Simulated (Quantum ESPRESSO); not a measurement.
## CrClO: two couplings from three orders, and a test

Can a spin model with two couplings foretell the energy of a further order of CrClO?

Calculated with Quantum ESPRESSO 7.5; PBE with U = 3.5 eV on Cr d (ortho-atomic projectors); plane waves with GBRV 1.5 PBE potentials, no spin-orbit coupling.

**1. The structure**

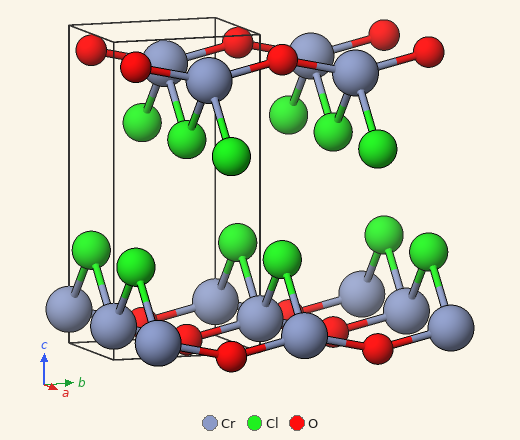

Start, viewed slightly off an axis; chromium light blue, chlorine green, oxygen red. 2×2×1 cells are drawn. Some periodic images of atoms are drawn too.

The cell comes from Materials Project 2023-11-01, a database of computed structures, and need not be the stable phase.

**2. The parallel order**

All energies count from this run.

The input, pw.in:

```
&CONTROL
  calculation = 'scf'
  prefix = 'pwscf'
  outdir = './tmp'
  pseudo_dir = './pseudo'
  disk_io = 'nowf'
/
&SYSTEM
  ibrav = 0
  celldm(1) = 8
  nat = 6
  ntyp = 3
  ecutwfc = 40
  ecutrho = 280
  nbnd = 40
  occupations = 'smearing'
  smearing = 'fd'
  degauss = 0.00367493
  nspin = 2
  starting_magnetization(1) = 0.2143
  starting_magnetization(2) = 0
  starting_magnetization(3) = 0
/
&ELECTRONS
  conv_thr = 1.2d-08
  electron_maxstep = 150
  mixing_beta = 0.3
/
ATOMIC_SPECIES
Cr     51.9961 cr_pbe_v1.5.uspp.F.UPF
Cl     35.4500 cl_pbe_v1.4.uspp.F.UPF
O      15.9990 o_pbe_v1.2.uspp.F.UPF
CELL_PARAMETERS alat
   0.7535461548307    0.0000000000000    0.0000000000000
   0.0000000000000    0.9133425581106    0.0000000000000
   0.0000000000000    0.0000000000000    1.8784965310651
ATOMIC_POSITIONS crystal
Cr      0.0000000000    0.0000000000    0.1060403200
Cr      0.5000000000    0.5000000000    0.8939596800
Cl      0.0000000000    0.5000000000    0.6814219400
Cl      0.5000000000    0.0000000000    0.3185780600
O       0.5000000000    0.0000000000    0.9478179000
O       0.0000000000    0.5000000000    0.0521821000
K_POINTS automatic
8 6 4 0 0 0
HUBBARD {ortho-atomic}
U Cr-3d 3.5000
```

Started as:

```
$ OMP_NUM_THREADS=1 mpirun -n 4 pw.x -nk 4 -in pw.in > pw.out
```

The log of the run:

```text
Program PWSCF v.7.5 starts
     [... lines left out ...]
     number of atoms/cell      =            6
     [... lines left out ...]
     number of electrons       =        54.00
     number of Kohn-Sham states=           40
     kinetic-energy cutoff     =      40.0000  Ry
     charge density cutoff     =     280.0000  Ry
     scf convergence threshold =      1.2E-08
     [... lines left out ...]
      8 Sym. Ops., with inversion, found ( 4 have fractional translation)
     [... lines left out ...]
     number of k points=    60  Fermi-Dirac smearing, width (Ry)=  0.0037
     [... lines left out ...]
     iteration # 13     ecut=    40.00 Ry     beta= 0.30
     [... lines left out ...]
     Magnetic moment per site  (integrated on atomic sphere of radius R)
     atom   1 (R=0.193)  charge= 10.8765  magn=  2.5120
     atom   2 (R=0.193)  charge= 10.8765  magn=  2.5120
     atom   3 (R=0.226)  charge=  5.0652  magn= -0.0272
     atom   4 (R=0.226)  charge=  5.0652  magn= -0.0272
     atom   5 (R=0.193)  charge=  5.5070  magn= -0.0488
     atom   6 (R=0.193)  charge=  5.5070  magn= -0.0488
     [... lines left out ...]
     Tr[ns(  1)] (up, down, total) =   3.61669  0.54730  4.16399
     [... lines left out ...]
     Tr[ns(  2)] (up, down, total) =   3.61669  0.54730  4.16399
     [... lines left out ...]
     the Fermi energy is     6.8407 ev
!    total energy              =    -482.32060599 Ry
     estimated scf accuracy    <          7.3E-09 Ry
     smearing contrib. (-TS)   =      -0.00000000 Ry
     [... lines left out ...]
     total magnetization       =     6.00 Bohr mag/cell
     absolute magnetization    =     6.47 Bohr mag/cell
     convergence has been achieved in  13 iterations
   JOB DONE.
```

Run time: 68 s. Hardware: 4 MPI ranks of Arm Neoverse V2, shared host; peak memory 0.82 GiB; 4.5 min of CPU time.

Spin moment in the atom's sphere by atom:

```csv
atom,spin moment in the atom's sphere (μB)
Cr1,2.51
Cr2,2.51
Cl3,-0.03
Cl4,-0.03
O5,-0.05
O6,-0.05
```

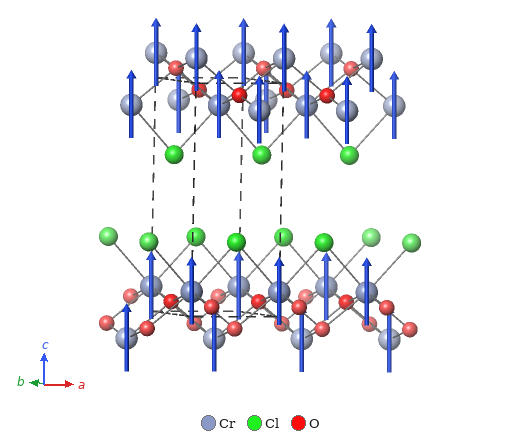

Spin moment in the atom's sphere as arrows, the longest 2.51 μB. Up and down stand for the sign. Arrows give size and sign along the axis of quantisation, drawn up and down the page. 2×1×1 cells are drawn. Some periodic images of atoms are drawn too.

Read from the output:

```yaml
smearing_term_ts: 3.39e-10 eV
magnetization: 6 μB
absolute_magnetization: 6.473 μB
final_state: ferromagnetic
```

**3. The orders used for the fit**

The other orders were run with the same settings, on meshes that hold the same points. Free energies are divided by the number of Cr atoms; q is in fractions of the reciprocal vectors of the first run's cell.

```csv
order,atoms,mesh,free energy (eV),eV per Cr,largest moment (μB)
F ++,6,8×6×4,-6562.3062,-3281.1531,2.51
AF +-,6,8×6×4,-6562.2815,-3281.1407,2.49
"AF q=(1/2,0,0) +-+-",12,4×6×4,-13124.5739,-3281.1435,2.49
```

**4. Counting neighbours**

With E = −Σ J e_i·e_j over ordered pairs of unit vectors, turning a neighbour from parallel to opposed costs 2J a Cr atom. So an order lies 2 Σ n J over the parallel one, n being the opposed neighbours in each shell.

```
shell  distance (Å)  neighbours  opposed in AF +-  opposed in AF q=(1/2,0,0) +-+-  opposed in AF q=(0,1/2,0) +-+-
   J1          3.02           4                 4                               2                               2
   J2          3.19           2                 0                               2                               0
   J3          3.87           2                 0                               0                               2
```

Only J1 and J2 are kept.

**5. Solving**

```
2 × 4 × J1 = +12.3 meV    (AF +-)
2 × 2 × J1 + 2 × 2 × J2 = +9.6 meV    (AF q=(1/2,0,0) +-+-)
J1 = +1.54 meV
J2 = +0.86 meV
```

**6. The test**

The couplings now give the orders that were left out:

```
2 × 2 × (+1.54) = +6.2 meV    (AF q=(0,1/2,0) +-+-)
```

The runs themselves:

| order | atoms | mesh | free energy (eV) | eV per Cr | largest moment (μB) | over the parallel order (meV) | foretold (meV) |
| --- | --- | --- | --- | --- | --- | --- | --- |
| AF q=(0,1/2,0) +-+- | 12 | 8×3×4 | -13124.5016 | -3281.1254 | 2.48 | +27.7 | +6.2 |

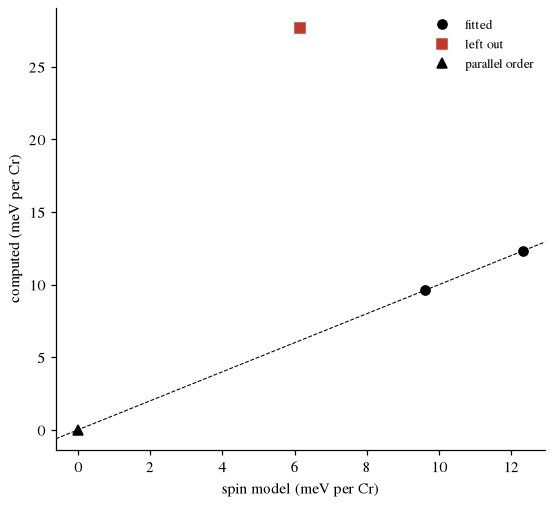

Computed energies of the orders against the model; the dashed line marks agreement.

**7. What came out**

```json
{
 "J1 (Cr–Cr at 3.02 Å)": "1.54 meV",
 "J2 (Cr–Cr at 3.19 Å)": "0.86 meV",
 "largest miss on the orders left out": "22 meV"
}
```

The model misses the order left out by 22 meV, 78 % of the largest energy difference, so it fails: these couplings alone don't describe the crystal. The largest moment changes by 1.3 % between the orders. Shells that were dropped are folded into the couplings or show in the miss.

[Logs and program files are shortened in this print: banners, set-up blocks, solver, clock and traceback lines can be left out without a mark of their own.]

[Logs are printed without paths, hosts, clocks, repeated set-up lines and the standing remarks that a program may print on its own settings, such as how far it seeks lower states.]

[Hosts, paths, dates, database ids (printed as entryN), source tags and the programs' standing remarks are cut or masked in the printed files.]

[Where a cell is said to come from a database of computed structures, the database is the Materials Project.]
